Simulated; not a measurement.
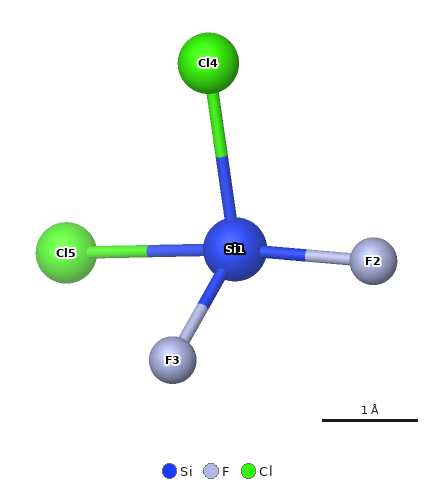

**Figure 1.** The structure as given in the input (ball-and-stick view, seen at a tilt; atoms are numbered from 1 in the order of the input). Bond lengths as drawn: Cl–Si 2.04 to 2.23 Å and F–Si 1.59 to 1.65 Å.

## Run report: SiCl₂F₂, geometry relaxation

- system: SiCl₂F₂
- method: RKS PBE0-D4/def2-TZVP

Figures and captions count atoms from 1; the log counts them from 0 in places.

Log:
```
Functional definition: PBE0
  name "PBE0"
  cite "Adamo & Barone, J. Chem. Phys. 110, 6158 (1999) doi:10.1063/1.478522"
  cite "Perdew, Burke & Ernzerhof, Phys. Rev. Lett. 77, 3865 (1996) doi:10.1103/PhysRevLett.77.3865"
  parent pbe
  parameter a = 0.25
  parameter kappa = 0.804
  parameter beta = 0.06672455060314922
  exchange = (1 - a)*pbe_x(kappa = kappa, mu = beta*pi^2/3) + a*exact_x
  correlation = pbe_c(beta = beta)
1116 factors; their error is unknown
mean field evaluation 1: about -38344.2519 eV, gradient 4.7e1 eV
mean field evaluation 2: about -38338.6053 eV, gradient 7.9e1 eV
mean field evaluation 4: about -38347.6178 eV, gradient 2.3e0 eV
mean field evaluation 8: about -38347.6282 eV, gradient 5.0e-2 eV
mean field evaluation 16: about -38347.7572 eV, gradient 1.1e-4 eV
mean field -38347.75722046 eV, -1409.2540848085 hartree, gradient 1.2e-5 eV, S^2 0.000000; 0 other end points of the search recorded, 0 dependent functions left out
the calculation of the forces begins
reference -38347.75724479 eV, -1409.2540857026 hartree; 33, 33 occupied and 140, 140 virtual orbitals, 1116 factors
relax step   1: F+E_penalty+E_count = -38347.89616154 eV  Δ(F+E_penalty+E_count) = +0.000e0 eV  max|allowed force component| = 2.372e0 eV/Å  Δτ_max = 0.0000 Å  (28 SCF iters, accepted)
these checks for a lower state are left out or cut short: starts, cluster_reference, orbital_swaps, neighbouring_geometries, increment
1116 factors; their error is unknown
mean field -38348.77987538 eV, -1409.2916666837 hartree, gradient 1.1e-5 eV, S^2 0.000000; 0 other end points of the search recorded, 0 dependent functions left out
the calculation of the forces begins
reference -38348.77989944 eV, -1409.2916675677 hartree; 33, 33 occupied and 140, 140 virtual orbitals, 1116 factors
relax step   2: F+E_penalty+E_count = -38348.91828845 eV  Δ(F+E_penalty+E_count) = -1.022e0 eV  max|allowed force component| = 1.862e0 eV/Å  Δτ_max = 0.1984 Å  (35 SCF iters, accepted)
these checks for a lower state are left out or cut short: starts, cluster_reference, orbital_swaps, neighbouring_geometries, increment
1116 factors; their error is unknown
mean field evaluation 32: about -38349.3904 eV, gradient 5.9e-4 eV
mean field -38349.39037683 eV, -1409.3141021981 hartree, gradient 2.2e-5 eV, S^2 0.000000; 0 other end points of the search recorded, 0 dependent functions left out
the calculation of the forces begins
reference -38349.39040064 eV, -1409.3141030733 hartree; 33, 33 occupied and 140, 140 virtual orbitals, 1116 factors
relax step   3: F+E_penalty+E_count = -38349.53059478 eV  Δ(F+E_penalty+E_count) = -6.123e-1 eV  max|allowed force component| = 2.507e0 eV/Å  Δτ_max = 0.1957 Å  (35 SCF iters, accepted)
these checks for a lower state are left out or cut short: starts, cluster_reference, orbital_swaps, neighbouring_geometries, increment
1116 factors; their error is unknown
mean field -38349.94222000 eV, -1409.3343820607 hartree, gradient 2.0e-5 eV, S^2 0.000000; 0 other end points of the search recorded, 0 dependent functions left out
the calculation of the forces begins
reference -38349.94224383 eV, -1409.3343829364 hartree; 33, 33 occupied and 140, 140 virtual orbitals, 1116 factors
relax step   4: F+E_penalty+E_count = -38350.08311025 eV  Δ(F+E_penalty+E_count) = -5.525e-1 eV  max|allowed force component| = 1.586e0 eV/Å  Δτ_max = 0.2000 Å  (33 SCF iters, accepted)
these checks for a lower state are left out or cut short: starts, cluster_reference, orbital_swaps, neighbouring_geometries, increment
1116 factors; their error is unknown
mean field -38350.15809381 eV, -1409.3423152767 hartree, gradient 2.5e-5 eV, S^2 0.000000; 0 other end points of the search recorded, 0 dependent functions left out
the calculation of the forces begins
reference -38350.15811764 eV, -1409.3423161523 hartree; 33, 33 occupied and 140, 140 virtual orbitals, 1116 factors
relax step   5: F+E_penalty+E_count = -38350.29933060 eV  Δ(F+E_penalty+E_count) = -2.162e-1 eV  max|allowed force component| = 1.126e-1 eV/Å  Δτ_max = 0.1810 Å  (32 SCF iters, accepted)
these checks for a lower state are left out or cut short: starts, cluster_reference, orbital_swaps, neighbouring_geometries, increment
1116 factors; their error is unknown
mean field -38350.16290896 eV, -1409.3424922303 hartree, gradient 2.1e-5 eV, S^2 0.000000; 0 other end points of the search recorded, 0 dependent functions left out
the calculation of the forces begins
reference -38350.16293278 eV, -1409.3424931057 hartree; 33, 33 occupied and 140, 140 virtual orbitals, 1116 factors
relax step   6: F+E_penalty+E_count = -38350.30393321 eV  Δ(F+E_penalty+E_count) = -4.603e-3 eV  max|allowed force component| = 5.308e-2 eV/Å  Δτ_max = 0.0356 Å  (27 SCF iters, accepted)
these checks for a lower state are left out or cut short: starts, cluster_reference, orbital_swaps, neighbouring_geometries, increment
1116 factors; their error is unknown
mean field evaluation 64: about -38350.1630 eV, gradient 2.2e-5 eV
mean field -38350.16303021 eV, -1409.3424966862 hartree, gradient 2.2e-5 eV, S^2 0.000000; 0 other end points of the search recorded, 0 dependent functions left out
the calculation of the forces begins
reference -38350.16305404 eV, -1409.3424975618 hartree; 33, 33 occupied and 140, 140 virtual orbitals, 1116 factors
relax step   7: F+E_penalty+E_count = -38350.30408214 eV  Δ(F+E_penalty+E_count) = -1.489e-4 eV  max|allowed force component| = 1.697e-2 eV/Å  Δτ_max = 0.0059 Å  (28 SCF iters, accepted)
these checks for a lower state are left out or cut short: starts, cluster_reference, orbital_swaps, neighbouring_geometries, increment
1116 factors; their error is unknown
mean field -38350.16307448 eV, -1409.3424983131 hartree, gradient 6.7e-6 eV, S^2 0.000000; 0 other end points of the search recorded, 0 dependent functions left out
the calculation of the forces begins
reference -38350.16309831 eV, -1409.3424991888 hartree; 33, 33 occupied and 140, 140 virtual orbitals, 1116 factors
relax step   8: F+E_penalty+E_count = -38350.30410992 eV  Δ(F+E_penalty+E_count) = -2.778e-5 eV  max|allowed force component| = 1.002e-3 eV/Å  Δτ_max = 0.0013 Å  (23 SCF iters, accepted)
```

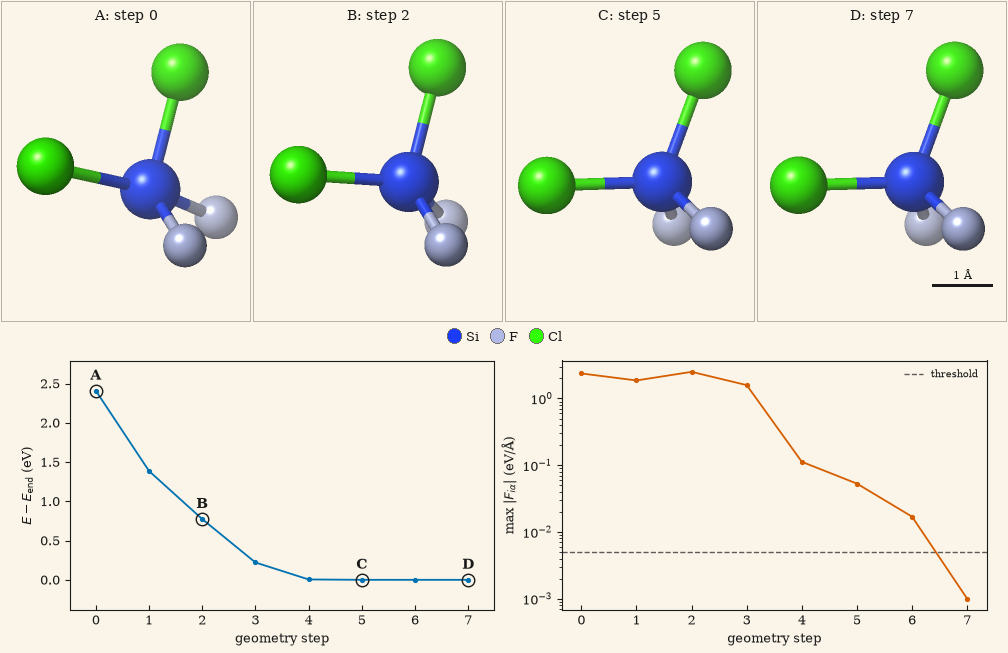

**Figure 2.** Frames of the relaxation (ball-and-stick view, seen at a tilt) above the curves, on which the letters mark them (the first geometry is step 0 here and step 1 in the log).

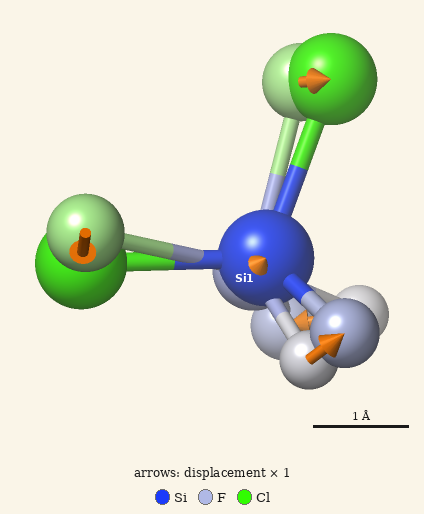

**Figure 3.** Start (faint) and end (solid) with the displacements as orange arrows, at true length (ball-and-stick view, seen at a tilt). The two geometries are laid on each other by the best rigid fit. The energy falls by 2.408 eV in 7 geometry steps. The largest force component goes from 2.4 to 0.001 eV/Å. F2 moves most after the best rigid fit: 0.78 Å. Largest moves by element: F 0.78 Å, Cl 0.67 Å, Si 0.29 Å. Among the contacts that change: Si1–Cl5 2.230 → 2.007 Å, Si1–F2 1.650 → 1.571 Å, Si1–Cl4 2.040 → 2.007 Å, Si1–F3 1.585 → 1.571 Å. Among the angles that change: F2–Si1–Cl5 169.1° → 109.3°, F3–Si1–Cl5 89.0° → 109.3°, Cl4–Si1–Cl5 93.0° → 111.8°. (Atoms are counted from 1 in the order of the input.)

```
1116 factors; their error is unknown
mean field -38350.16307448 eV, -1409.3424983131 hartree, gradient 6.8e-6 eV, S^2 0.000000; 1 other end points of the search recorded, 0 dependent functions left out
the calculation of the forces begins
reference -38350.16309831 eV, -1409.3424991888 hartree; 33, 33 occupied and 140, 140 virtual orbitals, 1116 factors
Total energy: -38350.30413375 eV, -1409.3476821455 hartree
Atom 0 at    -0.818626     0.905298     1.285881 Å, force     0.000464     0.000915    -0.000767 eV/Å
Atom 1 at    -0.982129     0.781500    -0.271197 Å, force    -0.000064    -0.000435    -0.000481 eV/Å
Atom 2 at    -0.743244     2.434035     1.637777 Å, force     0.000036     0.000283     0.000493 eV/Å
Atom 3 at    -2.418010     0.094612     2.187778 Å, force    -0.001002    -0.000478     0.000568 eV/Å
Atom 4 at     0.887828     0.010018     1.847363 Å, force     0.000566    -0.000286     0.000187 eV/Å
Dipole moment:     0.006789    -0.108897     0.093421 e Å
```

Trajectory as extended XYZ (Å, eV, eV/Å), 8 frames, from step=1 to step=8:
```
5
Properties=species:S:1:pos:R:3:forces:R:3 step=1 energy=-38347.89616
Si   -0.7105    0.7878    1.0407   -1.6308   1.6320   2.3723
F    -1.6418    1.1935   -0.2595    2.1602  -1.4194   0.3450
F    -0.3483    2.2947    1.3746    0.0128   0.0037  -0.1939
Cl   -2.2101   -0.1841    2.0238    0.0569  -0.0799  -0.2193
Cl    0.8366    0.1336    2.5080   -0.5989  -0.1363  -2.3041
5
Properties=species:S:1:pos:R:3:forces:R:3 step=2 energy=-38348.91829
Si   -0.7987    0.8625    1.2020   -0.0007   0.9304  -0.5601
F    -1.4796    1.0937   -0.3082    1.7804  -1.1874   1.8621
F    -0.3798    2.3826    1.3841   -0.5000  -0.2866   0.3763
Cl   -2.2778   -0.1970    2.0575   -0.1781   0.2844   0.0963
Cl    0.8617    0.0837    2.3522   -1.1016   0.2592  -1.7747
5
Properties=species:S:1:pos:R:3:forces:R:3 step=3 energy=-38349.53059
Si   -0.8011    0.8913    1.2872   -0.8395   0.9997  -2.5067
F    -1.3183    0.9829   -0.3064    1.4464  -0.7748   2.3553
F    -0.4514    2.4313    1.4440   -0.6423  -0.2991   0.5031
Cl   -2.3114   -0.1526    2.0955   -0.3421   0.3924   0.2377
Cl    0.8081    0.0726    2.1673    0.3775  -0.3183  -0.5895
5
Properties=species:S:1:pos:R:3:forces:R:3 step=4 energy=-38350.08311
Si   -0.8085    0.8967    1.2845   -0.4701   0.5842  -1.5863
F    -1.1464    0.8806   -0.3051    0.7822  -0.3727   1.5803
F    -0.6033    2.4408    1.5480   -0.3763  -0.2715   0.2655
Cl   -2.3615   -0.0279    2.1507   -0.1900   0.2514   0.1292
Cl    0.8456    0.0353    2.0095    0.2542  -0.1914  -0.3887
5
Properties=species:S:1:pos:R:3:forces:R:3 step=5 energy=-38350.29933
Si   -0.8178    0.9089    1.2825   -0.0019   0.0379  -0.0450
F    -0.9855    0.8031   -0.2760    0.0197  -0.0821   0.0238
F    -0.7446    2.4417    1.6173    0.0131  -0.0221   0.0778
Cl   -2.3955    0.0777    2.1977   -0.1126   0.0267  -0.0037
Cl    0.8692   -0.0059    1.8661    0.0817   0.0396  -0.0529
5
Properties=species:S:1:pos:R:3:forces:R:3 step=6 energy=-38350.30393
Si   -0.8195    0.9038    1.2874    0.0260   0.0493  -0.0531
F    -0.9816    0.7784   -0.2706   -0.0037   0.0107   0.0284
F    -0.7424    2.4329    1.6407   -0.0084  -0.0203  -0.0121
Cl   -2.4206    0.0973    2.1859   -0.0197  -0.0210   0.0208
Cl    0.8899    0.0131    1.8442    0.0058  -0.0187   0.0160
5
Properties=species:S:1:pos:R:3:forces:R:3 step=7 energy=-38350.30408
Si   -0.8177    0.9057    1.2853   -0.0170  -0.0027   0.0067
F    -0.9830    0.7812   -0.2714    0.0080   0.0037  -0.0032
F    -0.7441    2.4342    1.6383    0.0079   0.0017  -0.0049
Cl   -2.4168    0.0950    2.1874   -0.0075  -0.0044   0.0043
Cl    0.8874    0.0094    1.8480    0.0086   0.0017  -0.0028
5
Properties=species:S:1:pos:R:3:forces:R:3 step=8 energy=-38350.30411
Si   -0.8186    0.9053    1.2859    0.0005   0.0009  -0.0008
F    -0.9821    0.7815   -0.2712   -0.0001  -0.0004  -0.0005
F    -0.7432    2.4340    1.6378    0.0000   0.0003   0.0005
Cl   -2.4180    0.0946    2.1878   -0.0010  -0.0005   0.0006
Cl    0.8878    0.0100    1.8474    0.0006  -0.0003   0.0002
```

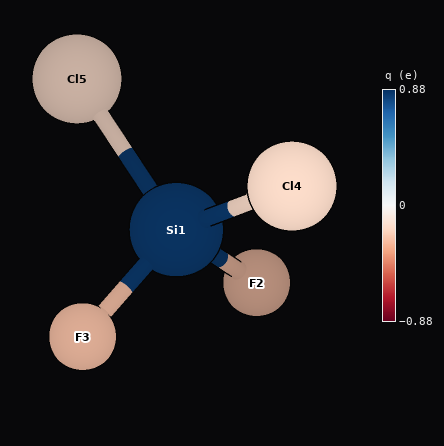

**Figure 4.** Mulliken charges, as the colour of each atom (ball-and-stick view, seen at a tilt; atoms are numbered from 1 in the order of the input; Mulliken charges depend strongly on the basis). By element: Si +0.84, F −0.25 and Cl −0.16 e.

This output came from the following input.

Input:
```yaml
crystal:
  periodic: [false, false, false]
  atoms:
    - {symbol: Si, position_ang: [-0.710526, 0.787784, 1.040729]}
    - {symbol: F, position_ang: [-1.641842, 1.193512, -0.259532]}
    - {symbol: F, position_ang: [-0.348276, 2.294663, 1.374621]}
    - {symbol: Cl, position_ang: [-2.210092, -0.184085, 2.023784]}
    - {symbol: Cl, position_ang: [0.836555, 0.133589, 2.508000]}
basis:
  gaussian: {orbitals: def2-TZVP}
hamiltonian: {xc: pbe0, dispersion: d4}
relax: {f_tol: 0.005, max_steps: 200}
```

Launch command:
```bash
dft run in.yaml --threads 4 --pin off --events-out ev --progress --plain --max-ram 46080MiB --backend cuda --devices 0, --max-vram 37GiB
```

Key numbers:

| quantity | value |
| --- | --- |
| outcome | converged |
| total energy | −38350.3041 eV |
| mean-field energy | −38350.1631 eV |
| dispersion energy | −0.1410 eV |
| SCF solution under orbital rotations | stable |
| largest force (length of the vector) at the end | 0.001 eV/Å |
| dipole moment | 0.69 D |
| hardware | 4 CPU threads, shared host |
| wall time | 10 s (CPU time 13 s) |
| peak memory | 0.88 GiB |

Hardware: one NVIDIA H100 GPU, with 4 threads of AMD EPYC 7R13. The machine and GPU were shared with other jobs. The program was a development build.
